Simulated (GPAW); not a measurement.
# Electron bands of CsBr

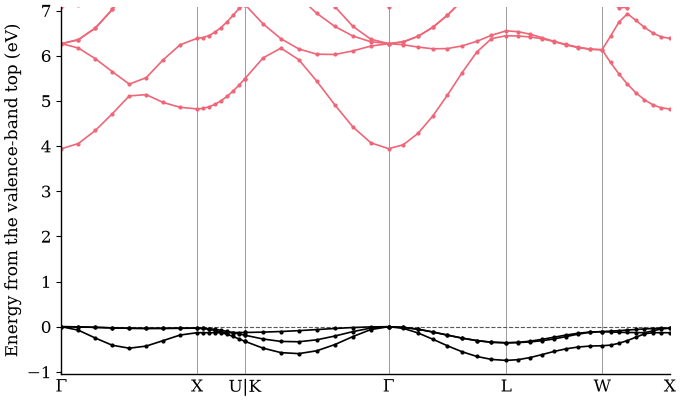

CsBr, cubic, space group Fm3̄m (No. 225), with a = 7.322 Å. These bands were computed with LDA in GPAW (a plane-wave cutoff of 450 eV). Dots are the computed points. Zero is the top of the valence band.

Both band edges lie at Γ on this path. The smallest gap on the path, 3.94 eV, is a vertical one to within 0.01 eV. The uppermost set of filled bands, three in number, spans 0.7 eV on these lines. Gaps from LDA tend to fall short of measured ones, often by a third or more. Spin–orbit coupling isn't included. CsBr normally takes another structure (Pm3̄m).

Measured cost of this study's runs, whether or not they are used above (GPAW, LDA, CsBr, 2 atoms, cutoff 450 eV), all on 4 MPI ranks of Intel Xeon Platinum 8559C (Emerald Rapids), shared host:

| run | k-mesh | wall time |
| --- | --- | --- |
| SCF | 6×6×6 | 5.6 s |
| bands | – | 9.2 s |

Each time is that of one step. Some steps read the files of earlier runs, which need not all be listed here.
